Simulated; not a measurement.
## Run report: Bi2Se3, single-point calculation

- system: Bi2Se3 (R-3m, 10 atoms in the cell)
- method: DFT PBEsol, scalar-relativistic, plane waves, PAW, no spin polarisation

The structure derives from an entry of the Crystallography Open Database. It belongs to a series of runs on one base structure; here: the relaxed cell repeated 2 times. Figures and captions count atoms from 1; the log counts them from 0 in places.

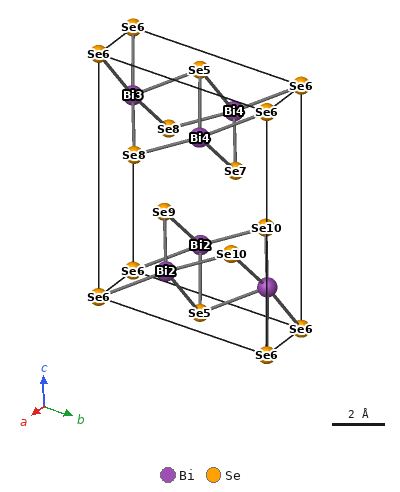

**Figure 1.** The input geometry (ball-and-stick view of the cell of the calculation, seen slightly off an axis; atoms are numbered from 1 in the order of the input). An atom can appear more than once, as a periodic image. Near neighbours in the periodic cell (some may lie outside the picture): Bi has 6 Se at 2.85 to 3.06 Å; Se has 6 Bi at 3.06 Å; Se has 3 Bi at 2.85 Å.

The input:
```yaml
crystal:
  lattice:
    - [-2.0651704489, 3.5769801438, 0.0]
    - [-6.1955113467, -3.5769801438, 0.0]
    - [2.0651704489, 1.1923267146, 9.5399067001]
  atoms:
    - { symbol: Bi, position: [0.5, 0.9002583896, 0.2007751687] }
    - { symbol: Bi, position: [0.0, 0.4002583896, 0.2007751687] }
    - { symbol: Bi, position: [0.5, 0.0997416104, 0.7992248313] }
    - { symbol: Bi, position: [0.0, 0.5997416104, 0.7992248313] }
    - { symbol: Se, position: [0.5, 0.5, 0.0] }
    - { symbol: Se, position: [0.0, 0.0, 0.0] }
    - { symbol: Se, position: [0.5, 0.7116390873, 0.634917262] }
    - { symbol: Se, position: [0.0, 0.2116390873, 0.634917262] }
    - { symbol: Se, position: [0.5, 0.2883609127, 0.365082738] }
    - { symbol: Se, position: [0.0, 0.7883609127, 0.365082738] }
basis:
  ecutwfc: 420
kpoints:
  mp_grid: { grid: [8, 6, 4] }
hamiltonian:
  xc: pbesol
scf:
  occupations: { method: gaussian, width: 0.03 }
output:
  forces: true
  stress: true
  eigenvalues: true
  write_density: true
  write_potential: true
  elf: true
  volumetric_format: npy
```

Command:
```bash
dft run input.yaml --threads 2 --pin off --max-ram 5120MiB --backend cpu --events-out ev --progress --plain --runs-dir out
```

Log:
```
Engine: dft, x86_64-unknown-linux-gnu
Pseudopotentials: kind: paw
Pseudopotential: Bi, paw, valence charge 15, recommended cutoff 420 eV (normal), Bi.paw
Pseudopotential: Se, paw, valence charge 16, recommended cutoff 420 eV (normal), Se.paw
Functional definition: PBEsol
  exchange = pbesol_x
  correlation = pbesol_c
Crystal: 10 atoms, lattice volume = 281.888 Å³
Basis set: ecut = 420 eV, 5471 PW (Γ), exchange–correlation on 60×96×144 points (8 copies of the dense FFT grid, shifted against one another)
Bands: 94, of which v1, the nominal top of the filled ones, is band 78 counted from 1 (77 counted from 0)
Symmetry: 8 space group operations
Space group: R-3m (ITA 166), of the structure as read, at distance tolerance 6.6e-5 Å
k-points: 70 of 192
Non-local potential: Bi, projectors of the file, l = 0: 2, l = 1: 2, l = 2: 2, l = 3: 2
Non-local potential: Se, projectors of the file, l = 0: 2, l = 1: 2, l = 2: 3, l = 3: 1
PAW form: soft (Blöchl's): semilocal exchange-correlation on the pseudo side does not see the compensation charge
PAW frozen core: Bi, regenerated for the run's functional, and the local potential with it (the file was generated under x = pbe(κ = 0.804, μ = 0.2195149727645171), c = pbe(β = 0.06672455060314922))
PAW frozen core: Se, regenerated for the run's functional, and the local potential with it (the file was generated under x = pbe(κ = 0.804, μ = 0.2195149727645171), c = pbe(β = 0.06672455060314922))
PAW one-centre angular grid: Bi, 590 points (default); XC on 64 Gauss nodes
PAW one-centre angular grid: Se, 590 points (default); XC on 64 Gauss nodes
Initial density: superposition of atomic densities (neutral atoms: chi_scale 0, normalization atom), corrected by the library's trained network
Initial wavefunctions: pseudopotential atomic-orbital guess
Functional: x = pbesol(κ = 0.804, μ = 0.12345679012345678), c = pbesol(β = 0.046)
SCF iter   1: F=—  HF=-81517.047129 eV  |F-HF|=—  |Δ(HF+E_count)|=         —  Δρ=3.06e-3  dr2=7.20e-2  ethr=1.77e-3  ⟨swp⟩=6.0  Hψ=24259  notcnv=0  defer=80
preconditioner: auto → Resta (q_TF=auto, 2.472 Å⁻¹)  ε∞=4.1  [insulator: Δε(μ)=0.075 eV  Ē_g=9.334 eV  σ=0.030 eV  W_gap=0.92  n_scr=68 (ndim 8)  ℏωp=16.6 eV  f_vac=0.031  D(μ)=0.08/eV (n_scr^D=0)  ε∞_Penn≈4.1]
SCF iter   2: F=—  HF=-81517.030294 eV  |F-HF|=—  |Δ(HF+E_count)|=   1.68e-2  Δρ=1.26e-3  dr2=9.27e-3  ethr=4.62e-5  ⟨swp⟩=2.7  Hψ=10567  notcnv=0  defer=688
SCF iter   3: F=—  HF=-81517.029232 eV  |F-HF|=—  |Δ(HF+E_count)|=   1.06e-3  Δρ=6.69e-4  dr2=1.91e-3  ethr=5.94e-6  ⟨swp⟩=2.0  Hψ=6875  notcnv=0  defer=688
SCF iter   4: F=—  HF=-81517.029148 eV  |F-HF|=—  |Δ(HF+E_count)|=   8.35e-5  Δρ=2.48e-4  dr2=2.12e-4  ethr=1.23e-6  ⟨swp⟩=3.0  Hψ=10104  notcnv=0  defer=688
SCF iter   5: F=—  HF=-81517.029200 eV  |F-HF|=—  |Δ(HF+E_count)|=   5.15e-5  Δρ=9.18e-5  dr2=2.51e-5  ethr=1.36e-7  ⟨swp⟩=2.0  Hψ=7152  notcnv=0  defer=688
SCF iter   6: F=—  HF=-81517.029276 eV  |F-HF|=—  |Δ(HF+E_count)|=   7.62e-5  Δρ=2.06e-5  dr2=1.73e-6  ethr=1.61e-8  ⟨swp⟩=2.0  Hψ=11345  notcnv=0  defer=688
SCF iter   7: F=—  HF=-81517.029277 eV  |F-HF|=—  |Δ(HF+E_count)|=   9.43e-7  Δρ=1.03e-5  dr2=3.29e-7  ethr=1.11e-9  ⟨swp⟩=2.0  Hψ=11352  notcnv=0  defer=688
SCF iter   8: F=-81517.029277 eV  HF=-81517.029277 eV  |F-HF|=1.40e-8  |Δ(HF+E_count)|=   4.65e-7  Δρ=1.97e-6  dr2=1.26e-8  ethr=6.41e-11  ⟨swp⟩=15.2  Hψ=53115  notcnv=0
SCF 1 converged in 8 iterations: F = -81517.029277 eV  dr2 = 1.26e-8
  greatest PAW one-centre occupation: 1.000 electrons in one spin orbital (limit 2), on the Se atom at site 9 (counted from 0), in its partial waves of l = 2
SCF converged after 8 iterations
Free energy (F): -81517.029277 eV
Harris-Foulkes:  -81517.029277 eV  (|F-HF|=1.40e-8)
Internal energy: -81517.029275 eV  (E = F + TS)
E sigma→0 (E₀):  -81517.029276 eV
Entropy (-TS):   -0.000003 eV (-0.000 meV/atom)
Fermi energy:    9.117872 eV
--- Per-component energies (eV) ---
  E_band       = -2687.503440
  E_kinetic    = 1915.636176
  E_local      = -20684.491773  (includes V_loc(G=0)·N_el)
  E_nonlocal   = -1300.152871
  E_hartree    = 9195.180025
  E_xc         = -1223.396816
  E_vxc        = -1167.316051  (∫ρ·V_xc dr)
  E_paw        = -53243.296594  (= ΣΔE_a)
  E_vpaw       = 158.463841  (= ΣTr[D̂ρ^β])
  E_aug_tail   = -0.005457  (compensation charges beyond the density's cutoff)
  E_ewald      = -16182.911676
  E_core_change = 6.409712  (= ΣΔE_core)
  E_smearing   = -0.000003  (= −TS)
  E_closure    = 0.000000  (closes the sum)
  Σ components = -81517.029277   (vs F -81517.029277, Δ=0.00e0)
--- Forces (eV/Å), atoms counted from 1 ---
  atom   1  Bi     0.00001202     0.00000694    -0.00309572
  atom   2  Bi     0.00001202     0.00000694    -0.00309572
  atom   3  Bi    -0.00001202    -0.00000694     0.00309572
  atom   4  Bi    -0.00001202    -0.00000694     0.00309572
  atom   5  Se     0.00000000     0.00000000     0.00000000
  atom   6  Se     0.00000000     0.00000000     0.00000000
  atom   7  Se    -0.00097759    -0.00056441    -0.00022855
  atom   8  Se    -0.00097759    -0.00056441    -0.00022855
  atom   9  Se     0.00097759     0.00056441     0.00022855
  atom  10  Se     0.00097759     0.00056441     0.00022855
  max |Σ_I F_I| component: 1.21e-17 eV/Å
--- Stress (GPa, compression-positive) ---
       -0.013193      -0.002617      -0.002626
       -0.002617      -0.010171      -0.001516
       -0.002626      -0.001516      -0.030049
  P = ⅓ Tr σ = -0.0178 GPa (-0.178 kbar)
--- Band table (eV; the first three rows and the last of 70) ---
  k-point 0: bands = ["-38.4028", "-38.4027", "-38.4027", "-38.4026", "-38.4024", "-38.4024", "-38.4024", "-38.4022", "-38.3991", "-38.3991", "-38.3988", "-38.3987", "-38.3987", "-38.3986", "-38.3983", "-38.3982", "-38.3967", "-38.3966", "-38.3966", "-38.3965", "-38.3278", "-38.3277", "-38.3203", "-38.3203", "-38.3203", "-38.3203", "-38.2915", "-38.2915", "-38.2914", "-38.2913", "-14.0301", "-14.0242", "-14.0085", "-14.0084", "-14.0063", "-14.0062", "-13.9996", "-13.9955", "-13.9953", "-13.9946", "-13.9926", "-13.9904", "-13.9853", "-13.9852", "-13.9820", "-13.9819", "-13.9755", "-13.9740", "-13.9727", "-13.9722", "-5.4722", "-4.6896", "-3.8776", "-3.6870", "-3.6244", "-3.5188", "-1.8270", "-1.2282", "-0.5418", "0.2614", "3.8227", "4.6524", "5.0924", "5.4846", "6.4828", "6.8097", "6.8862", "7.0958", "7.1237", "7.1382", "7.1384", "7.2059", "7.2063", "7.3577", "7.8243", "7.8246", "8.0125", "9.0565", "9.1793", "10.3158", "10.3905", "10.3905", "10.9437", "11.1389", "11.5781", "11.7553", "11.7554", "12.0171", "12.5441", "12.7606", "14.3147", "14.7829", "15.7475", "15.9411"]
  k-point 1: bands = ["-38.4028", "-38.4027", "-38.4027", "-38.4026", "-38.4024", "-38.4024", "-38.4023", "-38.4022", "-38.3991", "-38.3991", "-38.3988", "-38.3987", "-38.3987", "-38.3986", "-38.3983", "-38.3982", "-38.3967", "-38.3966", "-38.3966", "-38.3965", "-38.3278", "-38.3277", "-38.3203", "-38.3203", "-38.3203", "-38.3203", "-38.2915", "-38.2915", "-38.2915", "-38.2913", "-14.0301", "-14.0242", "-14.0085", "-14.0084", "-14.0063", "-14.0062", "-13.9996", "-13.9955", "-13.9953", "-13.9945", "-13.9927", "-13.9904", "-13.9853", "-13.9852", "-13.9820", "-13.9819", "-13.9756", "-13.9740", "-13.9727", "-13.9722", "-5.4158", "-4.8562", "-3.7086", "-3.6853", "-3.6158", "-3.5348", "-1.7801", "-1.2733", "-0.7963", "0.4847", "3.6244", "5.0531", "5.2436", "5.5546", "6.2572", "6.3755", "6.4496", "7.0754", "7.0756", "7.2795", "7.3233", "7.3236", "7.4153", "7.5930", "7.7456", "7.7459", "7.9720", "8.7251", "9.4982", "10.2282", "10.5237", "10.5237", "11.1016", "11.1857", "11.3046", "11.6063", "11.6064", "12.0025", "12.9249", "12.9515", "13.9046", "14.7640", "15.1978", "15.6333"]
  k-point 2: bands = ["-38.4028", "-38.4027", "-38.4027", "-38.4026", "-38.4024", "-38.4024", "-38.4023", "-38.4022", "-38.3991", "-38.3991", "-38.3988", "-38.3987", "-38.3987", "-38.3986", "-38.3983", "-38.3982", "-38.3967", "-38.3966", "-38.3966", "-38.3965", "-38.3278", "-38.3277", "-38.3203", "-38.3203", "-38.3203", "-38.3203", "-38.2915", "-38.2915", "-38.2915", "-38.2913", "-14.0302", "-14.0241", "-14.0085", "-14.0084", "-14.0063", "-14.0062", "-13.9996", "-13.9955", "-13.9952", "-13.9945", "-13.9928", "-13.9904", "-13.9853", "-13.9852", "-13.9820", "-13.9819", "-13.9757", "-13.9740", "-13.9727", "-13.9721", "-5.3244", "-5.0294", "-3.6829", "-3.6043", "-3.5617", "-3.5543", "-1.7235", "-1.3283", "-0.9958", "0.6476", "3.4942", "5.4329", "5.5466", "5.6689", "5.9883", "6.0334", "6.2841", "6.8235", "7.0462", "7.0465", "7.4501", "7.4504", "7.4981", "7.6248", "7.6251", "7.7917", "8.4771", "8.5269", "9.6699", "9.8169", "10.7007", "10.7007", "10.8968", "11.0564", "11.4137", "11.4139", "11.9822", "12.1370", "12.9662", "13.1965", "13.2762", "14.7131", "15.0592", "15.6375"]
  k-point 69: bands = ["-38.4027", "-38.4027", "-38.4026", "-38.4026", "-38.4025", "-38.4025", "-38.4022", "-38.4022", "-38.3991", "-38.3991", "-38.3989", "-38.3989", "-38.3984", "-38.3984", "-38.3984", "-38.3984", "-38.3965", "-38.3965", "-38.3965", "-38.3965", "-38.3277", "-38.3277", "-38.3203", "-38.3203", "-38.3203", "-38.3203", "-38.2914", "-38.2914", "-38.2913", "-38.2913", "-14.0300", "-14.0300", "-14.0241", "-14.0241", "-13.9997", "-13.9997", "-13.9956", "-13.9956", "-13.9947", "-13.9947", "-13.9904", "-13.9904", "-13.9756", "-13.9756", "-13.9740", "-13.9740", "-13.9727", "-13.9727", "-13.9723", "-13.9723", "-3.6870", "-3.6870", "-3.6244", "-3.6244", "-3.5188", "-3.5188", "-1.8269", "-1.8269", "-1.2282", "-1.2282", "3.8228", "3.8228", "4.6524", "4.6524", "5.0925", "5.0925", "5.4845", "5.4845", "6.4826", "6.4826", "7.0960", "7.0960", "7.1238", "7.1238", "7.3576", "7.3576", "8.0125", "8.0125", "10.3157", "10.3157", "10.9438", "10.9438", "11.5780", "11.5780", "12.0170", "12.0170", "12.5441", "12.5441", "12.7606", "12.7606", "14.3147", "14.3147", "15.7476", "15.7476"]
```

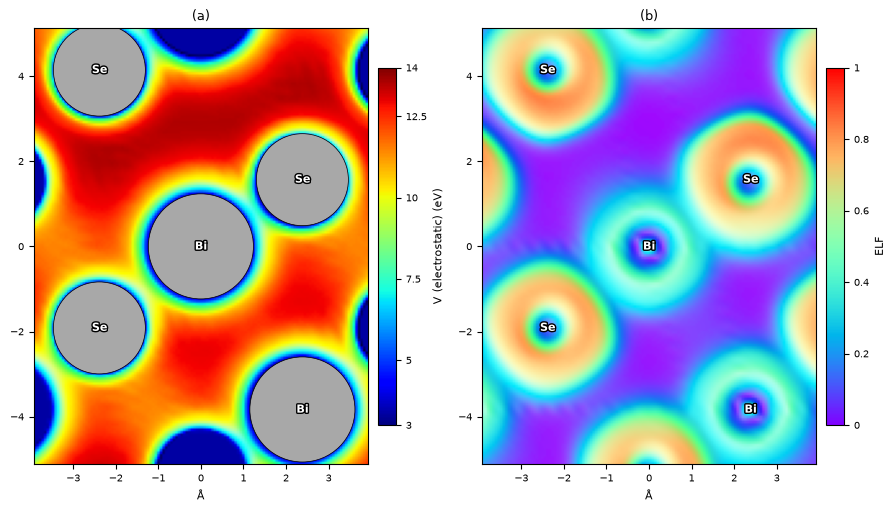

**Figure 2.** (a) electrostatic potential energy of an electron; (b) ELF on the (100) plane of the calculation cell. Grey discs, where drawn, cover atomic cores. The section cuts through Bi and Se sites. Bi–Se (2.85 Å): the ELF peaks at about 0.80 in the valence shell of Se, 0.9 Å from its nucleus, and drops to about 0.35 between the two atoms. Bi–Se (3.06 Å): the ELF peaks at about 0.80 in the valence shell of Se, 0.8 Å from its nucleus, and drops to about 0.30 between the two atoms. The strong features right at Bi lie inside the PAW spheres (semicore, d or f shells) and say nothing about bonding. Outside the cores the potential energy rises away from the atoms and is highest about 2.2 Å from the nearest atoms; outside the discs it spans about 11 eV, and its zero is arbitrary. In a PAW calculation such maps are meaningful between the atoms, not at the nuclei.

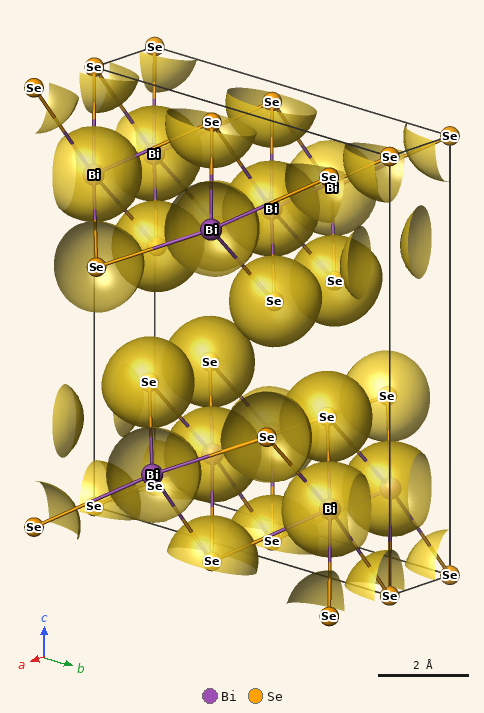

**Figure 3.** Isosurface of the valence electron density at 0.5 e/Å³ (yellow), seen slightly off an axis. Sticks mark near contacts. The outline is the calculation cell. At this value the density breaks into separate islands; it holds about 80 % of the electrons treated as valence (semicore included). It is pinched off along the Bi–Se (2.85 Å) and Bi–Se (3.06 Å) contacts. On the grid the lowest density along these lines, outside the cores, is 0.33 e/Å³ (Bi–Se, 2.85 Å) and 0.22 e/Å³ (Bi–Se, 3.06 Å).

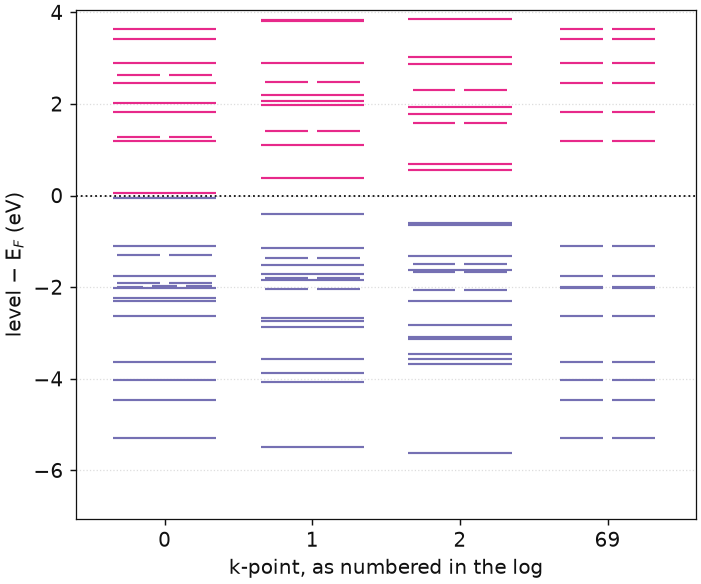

**Figure 4.** Kohn–Sham levels near the Fermi level (dotted) at the few k-points that the log prints; levels within 0.02 eV of each other stand side by side. Among these points the highest filled and lowest empty levels are 0.12 eV apart, which is the gap on the mesh.

Results in brief:

```tsv
quantity	value
outcome	converged
space group (tolerance 0.01 Å)	R-3m (166)
electrons treated	156
free energy	−81517.0293 eV
Fermi energy	9.118 eV
gap on the k-point mesh	0.12 eV
pressure	−0.02 GPa
largest force (length of the vector)	0.003 eV/Å
hardware	2 threads of Intel Xeon @ 2.50GHz (Skylake/Cascade Lake), 32 GiB of memory available, shared host
wall time	63 s (CPU time 2.1 min)
peak memory	1.5 GiB
```

Spin–orbit coupling is left out, which matters for Bi.
